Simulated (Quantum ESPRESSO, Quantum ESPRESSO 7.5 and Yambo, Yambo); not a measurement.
# Quasiparticle gap of WSeS (2H monolayer (Janus)) in Yambo

Wanted: ground state, empty states, screening and self-energy for WSeS (2H monolayer (Janus)).

Program: Quantum ESPRESSO 7.5 and Yambo 5.3.0. Level of theory: PBE and many-body steps on it, plane waves. Results are calculated unless marked as measured.

**What was measured.**

- Gap 1.84 eV: optical gap, neutral exciton emission from PL; photoluminescence; 300 K; monolayer (non-encapsulated monolayer on SiO2/Si) (“The Defects Genome of 2D Janus Transition Metal Dichalcogenides”, 2024, arxiv:2403.06165).

## 1. The structure

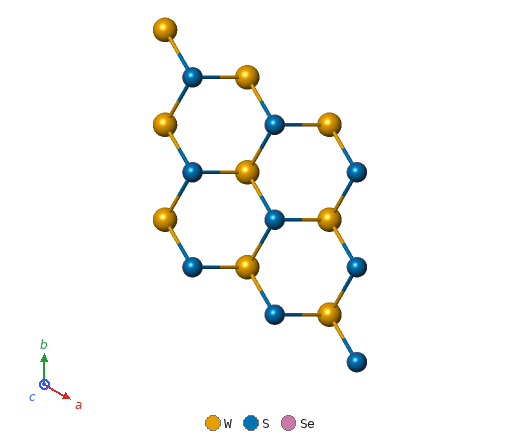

Start, viewed from above; tungsten orange, sulfur blue, selenium pink. 3×3×1 cells are drawn.

The cell holds 3 atoms: 1 W, 1 S and 1 Se. Its edges and angles: a = 3.253 Å, b = 3.253 Å, c = 16.000 Å, α = 90.0°, β = 90.0°, γ = 120.0°. Vacuum lies along c.

The structure was relaxed with PBE. The runs that relaxed it are not among those shown. Spin-orbit coupling is left out unless a step names it.

## 2. Ground state

This step: Quantum ESPRESSO 7.5; DFT, PBE, plane waves, norm-conserving pseudopotentials.

The ground-state density comes first.

Contents of pw.in:

```
&control
  calculation = 'scf'
  prefix = 'x'
  outdir = 'o'
  pseudo_dir = 'pseudo'
/
&system
  ibrav = 0
  nat = 3
  ntyp = 3
  ecutwfc = 104.0
  nbnd = 27
  force_symmorphic = .true.
/
&electrons
  conv_thr = 1e-10
  electron_maxstep = 80
  mixing_beta = 0.5
/
ATOMIC_SPECIES
  W 183.84 W.upf
  S 32.06 S.upf
  Se 78.971 Se.upf
CELL_PARAMETERS angstrom
  3.2527569928 -0.0000000002 0.0000000000
  -1.6263784962 2.8169701882 0.0000000000
  0.0000000000 0.0000000000 16.0000000000
ATOMIC_POSITIONS crystal
  W 0.3333333333 0.6666666667 0.5036943761
  S 0.6666666667 0.3333333333 0.5997470184
  Se 0.6666666667 0.3333333333 0.3965586055
K_POINTS automatic
  12 12 1 0 0 0
```

Run with:

```
> OMP_NUM_THREADS=1 mpirun -n 4 pw.x -nk 4 -in pw.in > pw.out
```

Log:

```text
Program PWSCF v.7.5 starts

     This program is part of the open-source Quantum ESPRESSO suite
     for quantum simulation of materials; please cite
         "P. Giannozzi et al., J. Phys.:Condens. Matter 21 395502 (2009);
         "P. Giannozzi et al., J. Phys.:Condens. Matter 29 465901 (2017);
         "P. Giannozzi et al., J. Chem. Phys. 152 154105 (2020);
     in publications or presentations arising from this work. More details at
     Message from routine setup:
     using ibrav=0 with symmetry is DISCOURAGED, use correct ibrav instead

     G-vector sticks info

     bravais-lattice index     =            0
     lattice parameter (alat)  =       6.1468  a.u.
     unit-cell volume          =     989.3511 (a.u.)^3
     number of atoms/cell      =            3
     number of atomic types    =            3
     number of electrons       =        44.00
     number of Kohn-Sham states=           27
     kinetic-energy cutoff     =     104.0000  Ry
     charge density cutoff     =     416.0000  Ry
     scf convergence threshold =      1.0E-10
     mixing beta               =       0.5000
     number of iterations used =            8  plain     mixing
     Exchange-correlation= PBE
                           (   1   4   3   4   0   0   0)

     celldm(1)=   6.146820  celldm(2)=   0.000000  celldm(3)=   0.000000
     celldm(4)=   0.000000  celldm(5)=   0.000000  celldm(6)=   0.000000

     crystal axes: (cart. coord. in units of alat)
               a(1) = (   1.000000  -0.000000   0.000000 )
               a(2) = (  -0.500000   0.866025   0.000000 )
               a(3) = (   0.000000   0.000000   4.918904 )

     reciprocal axes: (cart. coord. in units 2 pi/alat)
               b(1) = (  1.000000  0.577350 -0.000000 )
               b(2) = (  0.000000  1.154701 -0.000000 )
               b(3) = ( -0.000000 -0.000000  0.203297 )
     Pseudo is Norm-conserving + core correction, Zval = 14.0
     Generated using ONCVPSP code by D. R. Hamann
     Using radial grid of 1396 points,  8 beta functions with:
     Pseudo is Norm-conserving + core correction, Zval =  6.0
     Generated using ONCVPSP code by D. R. Hamann
     Using radial grid of 1146 points,  6 beta functions with:
     Pseudo is Norm-conserving + core correction, Zval = 24.0
     Generated using ONCVPSP code by D. R. Hamann
     Using radial grid of 1214 points,  6 beta functions with:
     W                14.00   183.84000     W ( 1.00)
     S                 6.00    32.06000     S ( 1.00)
     Se               24.00    78.97100     Se( 1.00)

      6 Sym. Ops. (no inversion) found

   Cartesian axes

     site n.     atom                  positions (alat units)
         1        W      tau(   1) = (  -0.0000000   0.5773503   2.4776244  )
         2        S      tau(   2) = (   0.5000000   0.2886751   2.9500981  )
         3        Se     tau(   3) = (   0.5000000   0.2886751   1.9506338  )

     number of k points=    19
                       cart. coord. in units 2pi/alat
        k(    1) = (   0.0000000   0.0000000   0.0000000), wk =   0.0138889
        k(    2) = (   0.0000000   0.0962250   0.0000000), wk =   0.0833333
        k(    3) = (   0.0000000   0.1924501   0.0000000), wk =   0.0833333
        k(    4) = (   0.0000000   0.2886751   0.0000000), wk =   0.0833333
        k(    5) = (   0.0000000   0.3849002   0.0000000), wk =   0.0833333
        k(    6) = (   0.0000000   0.4811252   0.0000000), wk =   0.0833333
        k(    7) = (  -0.0000000  -0.5773503   0.0000000), wk =   0.0416667
        k(    8) = (   0.0833333   0.1443376   0.0000000), wk =   0.0833333
        k(    9) = (   0.0833333   0.2405626   0.0000000), wk =   0.1666667
        k(   10) = (   0.0833333   0.3367877   0.0000000), wk =   0.1666667
     [... 7 further rows ...]
        k(   18) = (   0.2500000   0.5292377   0.0000000), wk =   0.1666667
        k(   19) = (   0.3333333   0.5773503   0.0000000), wk =   0.0277778

     Dense  grid:   141497 G-vectors     FFT dimensions: (  40,  40, 200)

     Initial potential from superposition of free atoms

     starting charge      43.9994, renormalised to      44.0000
     Starting wfcs are   27 randomized atomic wfcs

     per-process dynamical memory:   124.6 Mb

     Self-consistent Calculation

     iteration #  1     ecut=   104.00 Ry     beta= 0.50

     Threshold (ethr) on eigenvalues was too large:
     Diagonalizing with lowered threshold

     total energy              =    -850.42926303 Ry
     estimated scf accuracy    <       0.09927347 Ry

     iteration #  2     ecut=   104.00 Ry     beta= 0.50

     total energy              =    -850.41554681 Ry
     estimated scf accuracy    <       0.18918793 Ry

     iteration #  3     ecut=   104.00 Ry     beta= 0.50

     total energy              =    -850.44920691 Ry
     estimated scf accuracy    <       0.05637141 Ry

     iteration #  4     ecut=   104.00 Ry     beta= 0.50

     total energy              =    -850.45465321 Ry
     estimated scf accuracy    <       0.00200279 Ry

     iteration #  5     ecut=   104.00 Ry     beta= 0.50

     total energy              =    -850.45500711 Ry
     estimated scf accuracy    <       0.00251503 Ry

     iteration #  6     ecut=   104.00 Ry     beta= 0.50

     total energy              =    -850.45527812 Ry
     estimated scf accuracy    <       0.00006030 Ry

     iteration #  7     ecut=   104.00 Ry     beta= 0.50

     total energy              =    -850.45529247 Ry
     estimated scf accuracy    <       0.00000699 Ry

     iteration #  8     ecut=   104.00 Ry     beta= 0.50

     total energy              =    -850.45529342 Ry
     estimated scf accuracy    <       0.00000043 Ry

     iteration #  9     ecut=   104.00 Ry     beta= 0.50

     total energy              =    -850.45529356 Ry
     estimated scf accuracy    <       0.00000006 Ry

     iteration # 10     ecut=   104.00 Ry     beta= 0.50

     total energy              =    -850.45529356 Ry
     estimated scf accuracy    <          2.5E-09 Ry

     iteration # 11     ecut=   104.00 Ry     beta= 0.50

     End of self-consistent calculation

          k = 0.0000 0.0000 0.0000 ( 17583 PWs)   bands (ev):

  -206.3350-145.8336-145.8336-145.7891 -72.5245 -46.0288 -46.0288 -45.9900
   -45.9900 -45.9763 -36.7493 -36.6164 -36.6164 -13.1995 -11.7206  -4.6531
    -1.1558  -1.1558  -0.6773   0.2607   0.2607   1.4630   4.4249   4.4249
     4.6612   4.6612   5.8026

          k = 0.0000 0.0962 0.0000 ( 17633 PWs)   bands (ev):

  -206.3350-145.8336-145.8336-145.7891 -72.5237 -46.0288 -46.0284 -45.9902
   -45.9901 -45.9761 -36.7459 -36.6343 -36.6206 -13.0929 -11.6727  -4.5210
    -1.4821  -1.0776  -0.8417   0.1132   0.2507   1.4175   4.2368   4.3196
     4.4814   4.6774   6.0370

          k = 0.0000 0.1925 0.0000 ( 17645 PWs)   bands (ev):

  -206.3350-145.8336-145.8336-145.7891 -72.5215 -46.0288 -46.0275 -45.9905
   -45.9902 -45.9757 -36.7368 -36.6827 -36.6319 -12.7877 -11.5368  -4.1589
    -2.1648  -1.3687  -0.9379  -0.1450   0.1124   1.1833   3.7122   4.2414
     4.2729   5.0884   6.4704

          k = 0.0000 0.2887 0.0000 ( 17667 PWs)   bands (ev):

     [... further k-points ...]

     highest occupied, lowest unoccupied level (ev):     1.5290    3.2243

!    total energy              =    -850.45529357 Ry
     estimated scf accuracy    <          5.9E-11 Ry

     The total energy is the sum of the following terms:
     one-electron contribution =   -2606.37308361 Ry
     hartree contribution      =    1271.25344101 Ry
     xc contribution           =     -97.21373511 Ry
     ewald contribution        =     581.87808414 Ry

     convergence has been achieved in  11 iterations

     XML data file, charge density, pseudopotentials, collected wavefunctions

=------------------------------------------------------------------------------=
   JOB DONE.
=------------------------------------------------------------------------------=
```

The job ended after 37 s (4 MPI ranks of Arm Neoverse V2, shared host; peak memory 0.8 GiB).

Numbers from this step:

```
total energy               : -11571.0337 eV
gap                        : 1.695 eV
k of the valence top       : 0.3333, 0.3333, 0
k of the conduction bottom : 0.3333, 0.3333, 0
least direct gap           : 1.695 eV
```

The gap is direct, at (0.333, 0.333, 0.000).

## 3. Bands along the symmetry lines

The cheap functional maps the bands first; the places of the edges decide which points the dearer methods must see.

Contents of pw.in:

```
&control
  calculation = 'bands'
  prefix = 'x'
  outdir = 'o'
  pseudo_dir = 'pseudo'
/
&system
  ibrav = 0
  nat = 3
  ntyp = 3
  ecutwfc = 104.0
  nbnd = 28
  force_symmorphic = .true.
/
&electrons
  conv_thr = 1e-9
  electron_maxstep = 80
  diago_full_acc = .true.
  diago_thr_init = 5e-6
/
ATOMIC_SPECIES
  W 183.84 W.upf
  S 32.06 S.upf
  Se 78.971 Se.upf
CELL_PARAMETERS angstrom
  3.2527569928 -0.0000000002 0.0000000000
  -1.6263784962 2.8169701882 0.0000000000
  0.0000000000 0.0000000000 16.0000000000
ATOMIC_POSITIONS crystal
  W 0.3333333333 0.6666666667 0.5036943761
  S 0.6666666667 0.3333333333 0.5997470184
  Se 0.6666666667 0.3333333333 0.3965586055
K_POINTS crystal
  25
  0.00000000 0.00000000 0.00000000 1
  0.06250000 0.00000000 0.00000000 1
  0.12500000 0.00000000 0.00000000 1
  0.18750000 0.00000000 0.00000000 1
  0.25000000 0.00000000 0.00000000 1
  0.31250000 0.00000000 0.00000000 1
  0.37500000 0.00000000 0.00000000 1
  0.43750000 0.00000000 0.00000000 1
  0.50000000 0.00000000 0.00000000 1
  0.47916667 0.04166667 0.00000000 1
  0.45833333 0.08333333 0.00000000 1
  0.43750000 0.12500000 0.00000000 1
  0.41666666 0.16666666 0.00000000 1
  0.39583333 0.20833333 0.00000000 1
  0.37500000 0.25000000 0.00000000 1
  0.35416666 0.29166666 0.00000000 1
  0.33333333 0.33333333 0.00000000 1
  0.29166666 0.29166666 0.00000000 1
  0.25000000 0.25000000 0.00000000 1
  0.20833333 0.20833333 0.00000000 1
  0.16666666 0.16666666 0.00000000 1
  0.12500000 0.12500000 0.00000000 1
  0.08333333 0.08333333 0.00000000 1
  0.04166667 0.04166667 0.00000000 1
  0.00000000 0.00000000 0.00000000 1
```

Log:

```text
[banner, memory and clock lines left out]
Program PWSCF v.7.5 starts

     Atomic positions and unit cell read from directory:
     o/x.save/

     Message from routine setup:
     using ibrav=0 with symmetry is DISCOURAGED, use correct ibrav instead

     G-vector sticks info

     bravais-lattice index     =            0
     lattice parameter (alat)  =       6.1468  a.u.
     unit-cell volume          =     989.3511 (a.u.)^3
     number of atoms/cell      =            3
     number of atomic types    =            3
     number of electrons       =        44.00
     number of Kohn-Sham states=           28
     kinetic-energy cutoff     =     104.0000  Ry
     charge density cutoff     =     416.0000  Ry
     Exchange-correlation= PBE
                           (   1   4   3   4   0   0   0)

     celldm(1)=   6.146820  celldm(2)=   0.000000  celldm(3)=   0.000000
     celldm(4)=   0.000000  celldm(5)=   0.000000  celldm(6)=   0.000000

     crystal axes: (cart. coord. in units of alat)
               a(1) = (   1.000000  -0.000000   0.000000 )
               a(2) = (  -0.500000   0.866025   0.000000 )
               a(3) = (   0.000000   0.000000   4.918904 )

     reciprocal axes: (cart. coord. in units 2 pi/alat)
               b(1) = (  1.000000  0.577350 -0.000000 )
               b(2) = (  0.000000  1.154701 -0.000000 )
               b(3) = ( -0.000000 -0.000000  0.203297 )
     Pseudo is Norm-conserving + core correction, Zval = 14.0
     Generated using ONCVPSP code by D. R. Hamann
     Using radial grid of 1396 points,  8 beta functions with:
     Pseudo is Norm-conserving + core correction, Zval =  6.0
     Generated using ONCVPSP code by D. R. Hamann
     Using radial grid of 1146 points,  6 beta functions with:
     Pseudo is Norm-conserving + core correction, Zval = 24.0
     Generated using ONCVPSP code by D. R. Hamann
     Using radial grid of 1214 points,  6 beta functions with:
     W                14.00   183.84000     W ( 1.00)
     S                 6.00    32.06000     S ( 1.00)
     Se               24.00    78.97100     Se( 1.00)

      6 Sym. Ops. (no inversion) found

   Cartesian axes

     site n.     atom                  positions (alat units)
         1        W      tau(   1) = (  -0.0000000   0.5773503   2.4776244  )
         2        S      tau(   2) = (   0.5000000   0.2886751   2.9500981  )
         3        Se     tau(   3) = (   0.5000000   0.2886751   1.9506338  )

     number of k points=    25
                       cart. coord. in units 2pi/alat
        k(    1) = (   0.0000000   0.0000000   0.0000000), wk =   0.0800000
        k(    2) = (   0.0625000   0.0360844   0.0000000), wk =   0.0800000
        k(    3) = (   0.1250000   0.0721688   0.0000000), wk =   0.0800000
[...]
[... 13 further rows ...]
        k(   24) = (   0.0416667   0.0721688   0.0000000), wk =   0.0800000
        k(   25) = (   0.0000000   0.0000000   0.0000000), wk =   0.0800000

     Dense  grid:   141497 G-vectors     FFT dimensions: (  40,  40, 200)

     The potential is recalculated from file :
     o/x.save/charge-density

     Starting wfcs are   27 randomized atomic wfcs +    1 random wfcs

     Band Structure Calculation

     End of band structure calculation

          k = 0.0000 0.0000 0.0000 ( 17583 PWs)   bands (ev):

  -206.3350-145.8336-145.8336-145.7891 -72.5245 -46.0288 -46.0288 -45.9901
   -45.9901 -45.9763 -36.7494 -36.6165 -36.6165 -13.1996 -11.7206  -4.6531
    -1.1558  -1.1558  -0.6773   0.2607   0.2607   1.4630   4.4249   4.4249
     4.6612   4.6612   5.8023   6.6160

          k = 0.0625 0.0361 0.0000 ( 17641 PWs)   bands (ev):

  -206.3350-145.8337-145.8337-145.7891 -72.5241 -46.0288 -46.0286 -45.9901
   -45.9901 -45.9762 -36.7475 -36.6266 -36.6189 -13.1393 -11.6936  -4.5782
[...]
4.4901   4.6381   5.9509   6.7174

          k = 0.1250 0.0722 0.0000 ( 17649 PWs)   bands (ev):

  -206.3350-145.8337-145.8337-145.7891 -72.5228 -46.0288 -46.0281 -45.9904
[...]
4.3770   4.8595   6.2344   6.9500

[...]
k = 0.0417 0.0722 0.0000 ( 17640 PWs)   bands (ev):

  -206.3350-145.8337-145.8337-145.7891 -72.5239 -46.0288 -46.0286 -45.9902
[...]
4.4990   4.6489   5.9901   6.7441

          k = 0.0000 0.0000 0.0000 ( 17583 PWs)   bands (ev):

  -206.3350-145.8336-145.8336-145.7891 -72.5245 -46.0288 -46.0288 -45.9901
   -45.9901 -45.9763 -36.7494 -36.6165 -36.6165 -13.1996 -11.7206  -4.6531
    -1.1558  -1.1558  -0.6773   0.2607   0.2607   1.4630   4.4249   4.4249
     4.6612   4.6612   5.8023   6.6160

     XML data file, pseudopotentials, collected wavefunctions
```

It took 14 s on 4 MPI ranks; peak memory 0.56 GiB; 56 s of CPU time.

Numbers from this step:

```yaml
gap: 1.695 eV
k_of_the_valence_top: 0.3333, 0.3333, 0
k_of_the_conduction_bottom: 0.3333, 0.3333, 0
least_direct_gap: 1.695 eV
```

The gap is 1.695 eV, as in the run before at this level.

The electronic bands at the labelled points (eV, zero at the top of the highest filled band):

| point | band 19 | band 20 | band 21 | band 22 | band 23 | band 24 | band 25 | band 26 |
| --- | --- | --- | --- | --- | --- | --- | --- | --- |
| Γ | -2.21 | -1.27 | -1.27 | -0.07 | 2.90 | 2.90 | 3.13 | 3.13 |
| M | -3.19 | -2.12 | -1.03 | -0.90 | 2.61 | 2.95 | 3.82 | 4.53 |
| K | -3.78 | -3.24 | -2.32 | 0.00 | 1.70 | 3.10 | 3.74 | 5.17 |
| Γ | -2.21 | -1.27 | -1.27 | -0.07 | 2.90 | 2.90 | 3.13 | 3.13 |

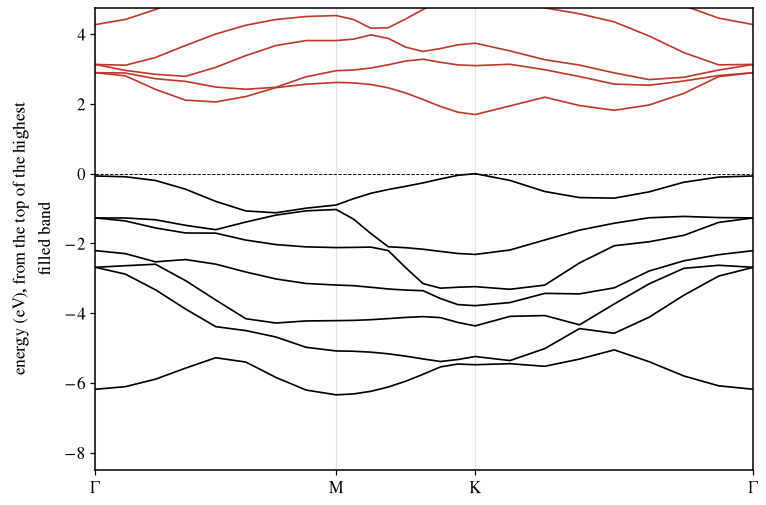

Electronic bands along the path; lines of filled and empty bands in two colours.

[end of part 1 of 3]

[Paths, hosts, dates, memory and timing lines, banners, echoed tables and standing remarks are left out of the program output.]

[Logs are printed without paths, hosts, clocks, repeated set-up lines and the standing remarks that a program may print on its own settings, such as how far it seeks lower states.]

[Runs of the session that timed out or met a known fault of the program may be left out.]

[Hosts, paths, dates, database ids (printed as entryN), source tags and the programs' standing remarks are cut or masked in the printed files.]
